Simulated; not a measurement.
# Relaxation around Si on the Ca site in CaO

Si on the Ca site in CaO, a crystal with space group Fm3̄m: charge state +2, in a supercell of 54 atoms. The atoms were relaxed with r²SCAN.

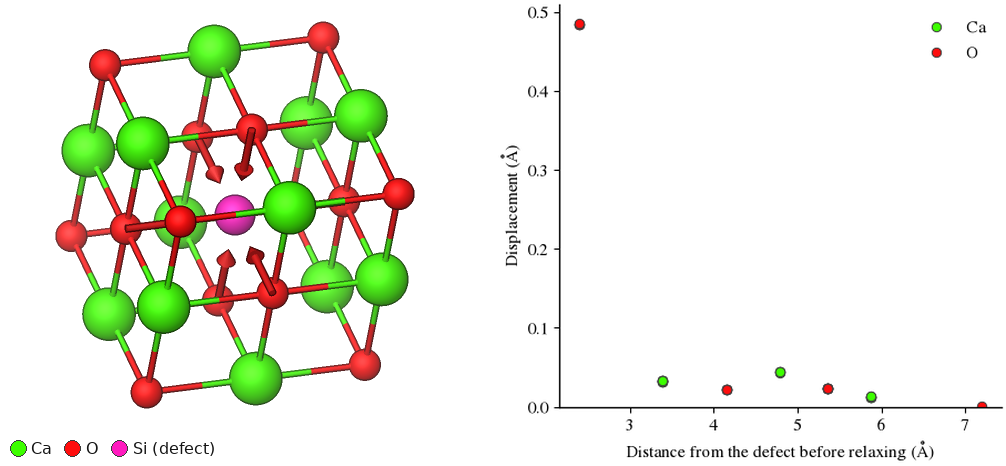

Left: the surroundings of the defect before relaxing, with arrows 3 times as long as the displacements. Right: how far each other atom moves.

The nearest neighbours of the Si atom are six O. Their distance from it shrinks from 2.40 to 1.91 Å on average. The largest displacement of another atom is 0.48 Å; beyond 5.1 Å, half the shortest distance between a defect and its periodic image, no atom moves by more than 0.03 Å.

Measured cost: 1.9 min on 4 threads of Arm Neoverse V2, shared host (relaxation of atoms, r2SCAN, Ca26SiO27, 54 atoms, charge +2, k-mesh 1×1×1, cutoff 500 eV).
